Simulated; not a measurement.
## What a change does: single-point calculation on GaN

System: GaN (P1, 8 atoms in the cell).
Method of run A: DFT, LDA, plane waves, PAW, PAW set soft_1, no spin polarisation.

The structure derives from an entry of the Crystallography Open Database. Text and figures count atoms from 1; the logs count them from 0 in places.

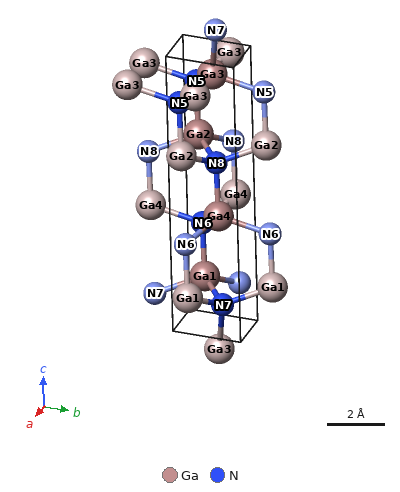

**Figure 1.** The structure as given in the input (ball-and-stick view of the cell of the calculation, set on other vectors, seen slightly off an axis; neighbours outside the cell are drawn fainter; atoms are numbered from 1 in the order of the input).

The input, run A:
```yaml
crystal:
  lattice:
    - [-1.5757883556, -2.729345494, 0.0]
    - [1.5757883557, -2.7293454939, 0.0]
    - [0.2626313927, -3.1842364096, 10.2764963267]
  atoms:
    - { symbol: Ga, position: [0.5887169796, 0.5627337506, 0.1558993741] }
    - { symbol: Ga, position: [0.3387169796, 0.2294004173, 0.6558993741] }
    - { symbol: Ga, position: [-0.1196163537, -0.2705995827, 0.9058993741] }
    - { symbol: Ga, position: [0.1303836463, 0.0627337506, 0.4058993741] }
    - { symbol: "N", position: [0.2446163537, 0.1039329161, 0.8441006259] }
    - { symbol: "N", position: [0.4946163537, 0.4372662494, 0.3441006259] }
    - { symbol: "N", position: [0.2862830204, 0.2705995827, 0.0941006259] }
    - { symbol: "N", position: [0.0362830204, -0.0627337506, 0.5941006259] }
basis:
  ecutwfc: 520.0
  ecutrho_ratio: 4
kpoints:
  mp_grid: { grid: [10, 10, 3] }
hamiltonian:
  xc: lda
  pseudopotentials: { kind: paw, paw: { folder: soft_1 } }
scf:
  occupations: { method: gaussian, width: 0.05 }
  initial_density: { chi_scale: 0.3 }
output:
  forces: true
  eigenvalues: true
  stress: true
```

Command:
```bash
dft run input.yaml --threads 2 --pin off --max-ram 4096MiB --backend cpu --events-out ev --progress --plain --runs-dir out
```

Hardware: 2 threads of Arm Neoverse N1, 98 GiB of memory available, shared host.

Output, shortened to warnings, some set-up lines, iterations and results (run A):
```
Warning: [file] the record states the generating functional pbe (its physics header spells it `PBE`), which answers neither for hamiltonian.xc's functional nor for the lda family's — results may be inconsistent (PPs are generated against a specific XC)
Warning: [file] the record states the generating functional pbe (its physics header spells it `PBE`), which answers neither for hamiltonian.xc's functional nor for the lda family's — results may be inconsistent (PPs are generated against a specific XC)
Basis set: ecut = 520 eV, 2367 PW (Γ)
Symmetry: 1 space group operations
k-points: 152 of 300 (time reversal used)
Initial density: superposition of atomic densities (chi_scale 0.3, normalization cell, long waves kept (reshape's long-wave potential 0.00 eV rms))
[...]
SCF iter   1: F=—  HF=-16332.810112 eV  |F-HF|=—  |Δ(HF+E_count)|=         —  Δρ=1.50e-1  dr2=1.42e1  ethr=3.10e-3  ⟨swp⟩=5.9  Hψ=24491  notcnv=0  defer=45
SCF iter   2: F=—  HF=-16328.443219 eV  |F-HF|=—  |Δ(HF+E_count)|=    4.37e0  Δρ=5.41e-2  dr2=2.07e0  ethr=3.10e-3  ⟨swp⟩=3.0  Hψ=14822  notcnv=0  defer=492
SCF iter   3: F=—  HF=-16327.304450 eV  |F-HF|=—  |Δ(HF+E_count)|=    1.14e0  Δρ=2.05e-2  dr2=3.53e-1  ethr=2.87e-3  ⟨swp⟩=2.0  Hψ=12269  notcnv=0  defer=492
SCF iter   4: F=—  HF=-16327.145494 eV  |F-HF|=—  |Δ(HF+E_count)|=   1.59e-1  Δρ=7.24e-3  dr2=3.26e-2  ethr=4.91e-4  ⟨swp⟩=2.2  Hψ=12543  notcnv=0  defer=492
SCF iter   5: F=—  HF=-16327.166420 eV  |F-HF|=—  |Δ(HF+E_count)|=   2.09e-2  Δρ=1.78e-3  dr2=3.14e-3  ethr=4.53e-5  ⟨swp⟩=2.0  Hψ=12470  notcnv=0  defer=340
SCF iter   6: F=—  HF=-16327.165987 eV  |F-HF|=—  |Δ(HF+E_count)|=   4.33e-4  Δρ=5.24e-4  dr2=1.64e-4  ethr=4.37e-6  ⟨swp⟩=2.0  Hψ=12233  notcnv=0  defer=340
SCF iter   7: F=—  HF=-16327.165870 eV  |F-HF|=—  |Δ(HF+E_count)|=   1.17e-4  Δρ=2.31e-4  dr2=3.61e-5  ethr=2.28e-7  ⟨swp⟩=2.0  Hψ=11694  notcnv=0  defer=340
SCF iter   8: F=—  HF=-16327.165877 eV  |F-HF|=—  |Δ(HF+E_count)|=   6.52e-6  Δρ=6.06e-5  dr2=3.03e-6  ethr=5.01e-8  ⟨swp⟩=2.0  Hψ=11192  notcnv=0  defer=340
SCF iter   9: F=—  HF=-16327.165877 eV  |F-HF|=—  |Δ(HF+E_count)|=   7.35e-7  Δρ=1.24e-5  dr2=1.33e-7  ethr=4.21e-9  ⟨swp⟩=2.0  Hψ=11524  notcnv=0  defer=340
SCF iter  10: F=-16327.165877 eV  HF=-16327.165877 eV  |F-HF|=3.78e-8  |Δ(HF+E_count)|=   3.17e-9  Δρ=5.09e-6  dr2=1.68e-8  ethr=1.39e-10  ⟨swp⟩=10.8  Hψ=29481  notcnv=0
SCF 1 converged in 10 iterations: F = -16327.165877 eV  dr2 = 1.68e-8
SCF converged after 10 iterations
Free energy (F): -16327.165877 eV
Harris-Foulkes:  -16327.165877 eV  (|F-HF|=3.78e-8)
Internal energy: -16327.165877 eV  (E = F + TS)
E sigma→0 (E₀):  -16327.165877 eV
Fermi energy:    10.785536 eV
--- Per-component energies (eV) ---
  E_band       = -20.902580
  E_kinetic    = 964.442758
  E_local      = -5538.225457  (includes V_loc(G=0)·N_el)
  E_nonlocal   = -206.115393
  E_hartree    = 3521.958508
  E_xc         = -486.487573
  E_vxc        = -524.606195  (∫ρ·V_xc dr)
  E_paw        = -8157.581865  (= ΣΔE_a)
  E_vpaw       = -1760.316995  (= ΣTr[D̂ρ^β])
  E_aug_tail   = -0.000109  (compensation charges beyond the density's cutoff)
  E_ewald      = -6432.390848
  E_core_change = 7.234102  (= ΣΔE_core)
  E_smearing   = -0.000000  (= −TS)
  E_closure    = -0.000000  (closes the sum)
  Σ components = -16327.165877   (vs F -16327.165877, Δ=0.00e0)
--- Forces (eV/Å), atoms counted from 1 ---
  atom   1  Ga     0.19234468     0.37539452     0.57748476
  atom   2  Ga    -0.01643035     0.02946097    -0.23744120
  atom   3  Ga    -0.65076493    -0.54736797    -0.02161115
  atom   4  Ga     0.00904186     0.00777438    -0.24335986
  atom   5  N     -0.03919079     0.23876295     0.11950180
  atom   6  N      0.01734667    -0.02365116     0.27388520
  atom   7  N      0.48369804    -0.09759235    -0.64714204
  atom   8  N      0.00395575     0.01722149     0.17866728
  max |Σ_I F_I| component: 1.52e-5 eV/Å
--- Stress (GPa, compression-positive) ---
       -5.639463      -1.350245       2.893623
       -1.350245      -0.482749       0.653536
        2.893623       0.653536       1.873596
  P = ⅓ Tr σ = -1.4162 GPa (-14.162 kbar)
```

For run B the input was changed thus:
```diff
-  ecutrho_ratio: 4
-  initial_density: { chi_scale: 0.3 }
```

Predict how the results change.

The energy doesn't change within 0.01 meV per atom. The number of SCF iterations is the same.

Output, shortened to warnings, some set-up lines, iterations and results (run B):
```
Warning: [file] the record states the generating functional pbe (its physics header spells it `PBE`), which answers neither for hamiltonian.xc's functional nor for the lda family's — results may be inconsistent (PPs are generated against a specific XC)
Warning: [file] the record states the generating functional pbe (its physics header spells it `PBE`), which answers neither for hamiltonian.xc's functional nor for the lda family's — results may be inconsistent (PPs are generated against a specific XC)
Basis set: ecut = 520 eV, 2367 PW (Γ)
Symmetry: 1 space group operations
k-points: 152 of 300 (time reversal used)
Initial density: superposition of atomic densities (chi_scale 0.1, normalization cell, long waves kept (reshape's long-wave potential 0.00 eV rms))
[...]
SCF iter   1: F=—  HF=-16329.633867 eV  |F-HF|=—  |Δ(HF+E_count)|=         —  Δρ=1.05e-1  dr2=8.55e0  ethr=3.10e-3  ⟨swp⟩=5.5  Hψ=22828  notcnv=0  defer=14
SCF iter   2: F=—  HF=-16327.467383 eV  |F-HF|=—  |Δ(HF+E_count)|=    2.17e0  Δρ=4.49e-2  dr2=9.53e-1  ethr=3.10e-3  ⟨swp⟩=2.8  Hψ=14482  notcnv=0  defer=501
SCF iter   3: F=—  HF=-16327.225308 eV  |F-HF|=—  |Δ(HF+E_count)|=   2.42e-1  Δρ=1.76e-2  dr2=1.72e-1  ethr=1.32e-3  ⟨swp⟩=2.0  Hψ=6938  notcnv=0  defer=501
SCF iter   4: F=—  HF=-16327.169451 eV  |F-HF|=—  |Δ(HF+E_count)|=   5.59e-2  Δρ=2.67e-3  dr2=7.57e-3  ethr=2.38e-4  ⟨swp⟩=2.0  Hψ=11767  notcnv=0  defer=501
SCF iter   5: F=—  HF=-16327.165879 eV  |F-HF|=—  |Δ(HF+E_count)|=   3.57e-3  Δρ=2.38e-3  dr2=2.73e-3  ethr=1.05e-5  ⟨swp⟩=2.0  Hψ=12371  notcnv=0  defer=349
SCF iter   6: F=—  HF=-16327.165912 eV  |F-HF|=—  |Δ(HF+E_count)|=   3.24e-5  Δρ=7.55e-4  dr2=3.60e-4  ethr=3.79e-6  ⟨swp⟩=2.8  Hψ=10971  notcnv=0  defer=349
SCF iter   7: F=—  HF=-16327.165880 eV  |F-HF|=—  |Δ(HF+E_count)|=   3.17e-5  Δρ=1.53e-4  dr2=1.77e-5  ethr=5.00e-7  ⟨swp⟩=2.1  Hψ=9713  notcnv=0  defer=349
SCF iter   8: F=—  HF=-16327.165879 eV  |F-HF|=—  |Δ(HF+E_count)|=   7.16e-7  Δρ=6.12e-5  dr2=2.36e-6  ethr=2.46e-8  ⟨swp⟩=2.0  Hψ=11780  notcnv=0  defer=349
SCF iter   9: F=—  HF=-16327.165877 eV  |F-HF|=—  |Δ(HF+E_count)|=   2.10e-6  Δρ=9.75e-6  dr2=1.00e-7  ethr=3.28e-9  ⟨swp⟩=2.0  Hψ=11659  notcnv=0  defer=349
SCF iter  10: F=-16327.165877 eV  HF=-16327.165877 eV  |F-HF|=2.25e-9  |Δ(HF+E_count)|=   7.40e-9  Δρ=2.34e-6  dr2=6.33e-9  ethr=1.39e-10  ⟨swp⟩=10.0  Hψ=24846  notcnv=0
SCF 1 converged in 10 iterations: F = -16327.165877 eV  dr2 = 6.33e-9
SCF converged after 10 iterations
Free energy (F): -16327.165877 eV
Harris-Foulkes:  -16327.165877 eV  (|F-HF|=2.25e-9)
Internal energy: -16327.165877 eV  (E = F + TS)
E sigma→0 (E₀):  -16327.165877 eV
Fermi energy:    10.785544 eV
--- Per-component energies (eV) ---
  E_band       = -20.903865
  E_kinetic    = 964.442131
  E_local      = -5538.225671  (includes V_loc(G=0)·N_el)
  E_nonlocal   = -206.115434
  E_hartree    = 3521.959470
  E_xc         = -486.487459
  E_vxc        = -524.606043  (∫ρ·V_xc dr)
  E_paw        = -8157.582059  (= ΣΔE_a)
  E_vpaw       = -1760.318904  (= ΣTr[D̂ρ^β])
  E_aug_tail   = -0.000109  (compensation charges beyond the density's cutoff)
  E_ewald      = -6432.390848
  E_core_change = 7.234102  (= ΣΔE_core)
  E_smearing   = -0.000000  (= −TS)
  E_closure    = 0.000000  (closes the sum)
  Σ components = -16327.165877   (vs F -16327.165877, Δ=0.00e0)
--- Forces (eV/Å), atoms counted from 1 ---
  atom   1  Ga     0.19234402     0.37539218     0.57756724
  atom   2  Ga    -0.01643033     0.02946114    -0.23745893
  atom   3  Ga    -0.65076531    -0.54736966    -0.02161416
  atom   4  Ga     0.00904204     0.00777432    -0.24337481
  atom   5  N     -0.03918904     0.23876537     0.11950836
  atom   6  N      0.01734680    -0.02365144     0.27388774
  atom   7  N      0.48369701    -0.09759582    -0.64716200
  atom   8  N      0.00395565     0.01722168     0.17866951
  max |Σ_I F_I| component: 2.29e-5 eV/Å
--- Stress (GPa, compression-positive) ---
       -5.639223      -1.350246       2.893614
       -1.350246      -0.482529       0.653518
        2.893614       0.653518       1.873771
  P = ⅓ Tr σ = -1.4160 GPa (-14.160 kbar)
```

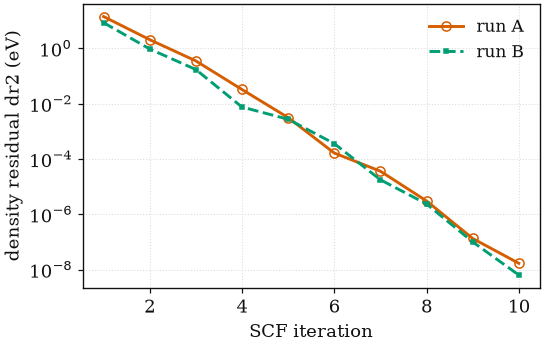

**Figure 2.** Convergence of the two runs: density residual dr2 against the SCF iteration. Run A takes 10 iterations in all, and run B takes 10.

The two runs side by side:

```csv
quantity,run A,run B
outcome,converged,converged
free energy per atom (eV),−2040.8957,−2040.8957
gap on the mesh (eV),1.53,1.53
pressure (GPa),−1.42,−1.42
largest force (eV/Å),0.851,0.851
SCF iterations,10,10
irreducible k-points,152,152
plane waves at Γ,2367,2367
wall time (shared host),84 s,80 s
```

For both runs: Warnings: the PAW datasets were made with another functional.
